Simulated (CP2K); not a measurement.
# B3LYP/6-31G(d) (spherical functions) run of C4H8 (SMILES C=C(C)C)

Aim: the energy change on altering one bond length of C4H8 at B3LYP/6-31G* (spherical functions), from 2 runs. 

The results are computed with CP2K 2026.2.

**Measured values to compare with.**

From NIST CCCBDB, for the gas: dipole moment 0.5 D.

The results are compared with them further down.

**1. The structure to begin with**

C4H8 has 12 atoms, charge 0, and is taken as a singlet. As SMILES, `C=C(C)C`. The shape is that of a PBE0-D4/def2-TZVP optimisation.

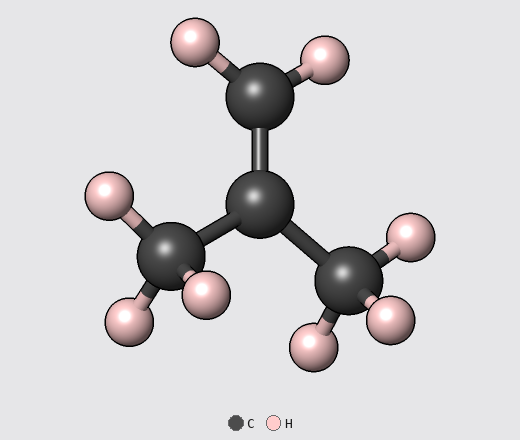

The structure, seen from a chosen angle (carbon dark grey, hydrogen pink).

**2. A single-point energy at B3LYP/6-31G(d) (spherical functions)**

gas.inp reads:

```
&GLOBAL
   PROJECT_NAME gas
   RUN_TYPE ENERGY
   PRINT_LEVEL MEDIUM
&END GLOBAL
&FORCE_EVAL
   METHOD QS
   &DFT
      BASIS_SET_FILE_NAME ./6_31gs.basis
      POTENTIAL_FILE_NAME POTENTIAL
      &QS
         METHOD GAPW
         EPS_DEFAULT 1.0E-10
      &END QS
      &MGRID
         CUTOFF 280
         REL_CUTOFF 50
         NGRIDS 4
      &END MGRID
      &POISSON
         PERIODIC NONE
         POISSON_SOLVER MULTIPOLE
      &END POISSON
      &SCF
         SCF_GUESS ATOMIC
         EPS_SCF 1.0E-07
         MAX_SCF 100
         ADDED_MOS 5
         &DIAGONALIZATION
            ALGORITHM STANDARD
         &END DIAGONALIZATION
         &MIXING
            METHOD DIRECT_P_MIXING
            ALPHA 0.4
         &END MIXING
      &END SCF
      &XC
         &XC_FUNCTIONAL
            &HYB_GGA_XC_B3LYP
            &END HYB_GGA_XC_B3LYP
         &END XC_FUNCTIONAL
         &HF
            FRACTION 0.2
            &SCREENING
               EPS_SCHWARZ 1.0E-10
            &END SCREENING
            &MEMORY
               MAX_MEMORY 1050
            &END MEMORY
         &END HF
      &END XC
      &PRINT
         &MOMENTS
            PERIODIC F
            REFERENCE COM
            MAX_MOMENT 1
         &END MOMENTS
         &MO ON
            ENERGIES T
            OCCUPATION_NUMBERS T
            NDIGITS 6
            &EACH
               QS_SCF 0
            &END EACH
            ADD_LAST NUMERIC
         &END MO
         &LOWDIN ON
         &END LOWDIN
         &HIRSHFELD OFF
         &END HIRSHFELD
      &END PRINT
   &END DFT
   &SUBSYS
      &CELL
         ABC 9.3 10.7 11.2
         PERIODIC NONE
      &END CELL
      &COORD
         UNIT bohr
         C     -1.0849296     2.6673106    -0.4741134
         C     -0.1513860     0.3716902    -0.0661026
         C      0.1000799    -0.7101024     2.5329700
         C      0.7163952    -1.2965033    -2.1762653
         H     -1.2575749     3.4301175    -2.3685071
         H     -1.7085014     3.8583861     1.0727975
         H     -0.9763648    -2.4697020     2.7028942
         H     -0.5653872     0.6014809     3.9765696
         H      2.0723304    -1.1862000     2.9421713
         H     -0.3370138    -3.0781182    -2.1840699
         H      0.4805574    -0.3934032    -4.0136271
         H      2.7118326    -1.7949753    -1.9447172
      &END COORD
      &TOPOLOGY
         &CENTER_COORDINATES
         &END CENTER_COORDINATES
      &END TOPOLOGY
      &KIND C
         BASIS_SET 6-31Gs
         POTENTIAL ALL
         LEBEDEV_GRID 194
         RADIAL_GRID 100
      &END KIND
      &KIND H
         BASIS_SET 6-31Gs
         POTENTIAL ALL
         LEBEDEV_GRID 194
         RADIAL_GRID 100
      &END KIND
   &END SUBSYS
&END FORCE_EVAL
```

The run is started by

```console
$ OMP_NUM_THREADS=1 cp2k.psmp -i gas.inp -o gas.out
```

Output:

```text
CP2K| version string:                                       CP2K version 2026.2
[...]
 GLOBAL| Method name                                                        CP2K
[...]
 GLOBAL| Run type                                                         ENERGY
[...]
 DFT| Spin restricted Kohn-Sham (RKS) calculation                            RKS
 DFT| Multiplicity                                                             1
[...]
 DFT| Charge                                                                   0
[...]
 FUNCTIONAL| HYB_GGA_XC_B3LYP:
[...]
 QS| Method:                                                                GAPW
[...]
 QS| Density cutoff [a.u.]:                                                140.0
[...]
 QS| Relative density cutoff [a.u.]:                                        25.0
[...]
                             - Atoms:                                         12
[...]
                             - Spherical basis functions:                     72
[...]
 Number of electrons:                                                         32
[...]
     1 P_Mix/Diag. 0.40E+00    3.0     0.58459360      -157.8938230190 -1.58E+02
[...]
    16 DIIS/Diag.  0.55E-07    1.5     0.00000004      -157.2227558855 -1.99E-13
  *** SCF run converged in    16 steps ***
[...]
  Overlap energy of the core charge distribution:               0.00001217345504
  Self energy of the core charge distribution:               -127.73477814715999
  Core Hamiltonian energy:                                    -25.07187872385189
  Hartree energy:                                              51.72688421061034
  Exchange-correlation energy:                                 -8.58939943964284
  Hartree-Fock Exchange energy:                                -4.71847113318784
[...]
                     Mulliken Population Analysis
 #  Atom  Element  Kind  Atomic population                           Net charge
       1     C        1          6.391119                             -0.391119
       2     C        1          5.761139                              0.238861
       3     C        1          6.504120                             -0.504120
       4     C        1          6.504151                             -0.504151
       5     H        2          0.873691                              0.126309
       6     H        2          0.873665                              0.126335
       7     H        2          0.849070                              0.150930
       8     H        2          0.848419                              0.151581
       9     H        2          0.848688                              0.151312
      10     H        2          0.849049                              0.150951
      11     H        2          0.848385                              0.151615
      12     H        2          0.848504                              0.151496
[...]
  Dipole moment [Debye]
    X=  0.1971929E+00 Y= -0.4768058E+00 Z=  0.8391462E-01  Total=      0.5227528
 ENERGY| Total FORCE_EVAL ( QS ) energy [hartree]           -157.222755885454092
[...]
```

Run time: 26 s. Hardware: 1 thread of Arm Neoverse V1, shared host; peak memory 0.62 GiB.

**3. The distorted shape, same level**

calc.inp reads:

```
&GLOBAL
  PROJECT_NAME calc
  RUN_TYPE ENERGY
  PRINT_LEVEL MEDIUM
&END GLOBAL

&FORCE_EVAL
  METHOD QUICKSTEP
  &DFT
    BASIS_SET_FILE_NAME ./6_31gs.basis
    POTENTIAL_FILE_NAME POTENTIAL
    &QS
      METHOD GAPW
      EPS_DEFAULT 1.0E-10
    &END QS
    &MGRID
      CUTOFF 280
      REL_CUTOFF 50
      NGRIDS 4
    &END MGRID
    &POISSON
      PERIODIC NONE
      POISSON_SOLVER MULTIPOLE
    &END POISSON
    &SCF
      SCF_GUESS ATOMIC
      EPS_SCF 1.0E-07
      MAX_SCF 80
      ADDED_MOS 3
      &DIAGONALIZATION
        ALGORITHM STANDARD
      &END DIAGONALIZATION
      &MIXING
        METHOD DIRECT_P_MIXING
        ALPHA 0.4
      &END MIXING
    &END SCF
    &XC
      &XC_FUNCTIONAL
        &HYB_GGA_XC_B3LYP
        &END HYB_GGA_XC_B3LYP
      &END XC_FUNCTIONAL
      &HF
        FRACTION 0.2
        &SCREENING
          EPS_SCHWARZ 1.0E-10
        &END SCREENING
        &MEMORY
          MAX_MEMORY 1050
        &END MEMORY
      &END HF
    &END XC
    &PRINT
      &MOMENTS
        PERIODIC F
        REFERENCE COM
        MAX_MOMENT 1
      &END MOMENTS
      &MO ON
        ENERGIES T
        OCCUPATION_NUMBERS T
        NDIGITS 6
        &EACH
          QS_SCF 0
        &END EACH
        ADD_LAST NUMERIC
      &END MO
      &LOWDIN ON
      &END LOWDIN
      &HIRSHFELD OFF
      &END HIRSHFELD
    &END PRINT
  &END DFT
  &SUBSYS
    &CELL
      ABC 9.5 10.9 11.6
      PERIODIC NONE
    &END CELL
    &COORD
      C     -0.711887     1.676319     0.084115
      C     -0.217877     0.461529     0.300025
      C     -0.084807    -0.110931     1.675395
      C      0.379100    -0.686080    -1.151630
      H     -0.803247     2.079979    -0.918355
      H     -1.041867     2.306609     0.902705
      H     -0.654437    -1.042071     1.765315
      H     -0.436957     0.583129     2.439315
      H      0.958863    -0.362871     1.891935
      H     -0.178340    -1.628870    -1.155760
      H      0.254300    -0.208180    -2.123920
      H      1.435040    -0.949860    -1.029100
    &END COORD
    &TOPOLOGY
      &CENTER_COORDINATES
      &END CENTER_COORDINATES
    &END TOPOLOGY
    &KIND C
      BASIS_SET 6-31Gs
      POTENTIAL ALL
      LEBEDEV_GRID 194
      RADIAL_GRID 100
    &END KIND
    &KIND H
      BASIS_SET 6-31Gs
      POTENTIAL ALL
      LEBEDEV_GRID 194
      RADIAL_GRID 100
    &END KIND
  &END SUBSYS
&END FORCE_EVAL
```

The run is started by

```console
$ OMP_NUM_THREADS=1 cp2k.psmp -i calc.inp > calc.out 2>&1
```

Output, shortened:

```text
CP2K| version string:                                       CP2K version 2026.2
[...]
 GLOBAL| Method name                                                        CP2K
[...]
 GLOBAL| Run type                                                         ENERGY
[...]
 DFT| Spin restricted Kohn-Sham (RKS) calculation                            RKS
 DFT| Multiplicity                                                             1
[...]
 DFT| Charge                                                                   0
[...]
 FUNCTIONAL| HYB_GGA_XC_B3LYP:
[...]
 QS| Method:                                                                GAPW
[...]
 QS| Density cutoff [a.u.]:                                                140.0
[...]
 QS| Relative density cutoff [a.u.]:                                        25.0
[...]
                             - Atoms:                                         12
[...]
                             - Spherical basis functions:                     72
[...]
 Number of electrons:                                                         32
[...]
     1 P_Mix/Diag. 0.40E+00    3.0     0.52833259      -157.5606660764 -1.58E+02
[...]
    15 DIIS/Diag.  0.12E-06    1.6     0.00000007      -157.1719001531 -5.40E-13
  *** SCF run converged in    15 steps ***
[...]
  Overlap energy of the core charge distribution:               0.00001204507972
  Self energy of the core charge distribution:               -127.73477814715999
  Core Hamiltonian energy:                                    -25.44257859953442
  Hartree energy:                                              52.08337845948151
  Exchange-correlation energy:                                 -8.48925144690404
  Hartree-Fock Exchange energy:                                -4.68881015453790
[...]
                     Mulliken Population Analysis
 #  Atom  Element  Kind  Atomic population                           Net charge
       1     C        1          6.387934                             -0.387934
       2     C        1          5.805782                              0.194218
       3     C        1          6.503986                             -0.503986
       4     C        1          6.510866                             -0.510866
[...]
  Dipole moment [Debye]
    X=  0.1577606E+00 Y= -0.3980983E+00 Z=  0.1614854E+00  Total=      0.4576551
 ENERGY| Total FORCE_EVAL ( QS ) energy [hartree]           -157.171900153057464
[...]
```

Wall time 26 s (1 thread of Arm Neoverse V1, shared host); peak memory 0.67 GiB.

**4. What came out**

At B3LYP/6-31G* (spherical functions):

| quantity | value |
| --- | --- |
| first shape: total energy | -157.22276 Eh |
| first shape: dipole moment | 0.52 D |
| first shape: HOMO energy | -6.52 eV |
| first shape: LUMO energy | 0.91 eV |
| first shape: HOMO–LUMO gap | 7.43 eV |
| distorted shape: total energy | -157.17190 Eh |
| distorted shape: dipole moment | 0.46 D |
| distorted shape: HOMO energy | -6.71 eV |
| distorted shape: LUMO energy | 0.93 eV |
| distorted shape: HOMO–LUMO gap | 7.64 eV |
| energy change with the C2–C4 bond stretched from 1.496 to 1.944 Å | 1.384 eV |

In words: With the C2–C4 bond stretched from 1.496 to 1.944 Å the energy rises by 1.38 eV (32 kcal/mol). The first shape isn't relaxed at this level, so the change isn't measured from a minimum. Experiment gives 0.50 D for the dipole moment (NIST CCCBDB), so the computed value is 0.02 D (5 %) too high.
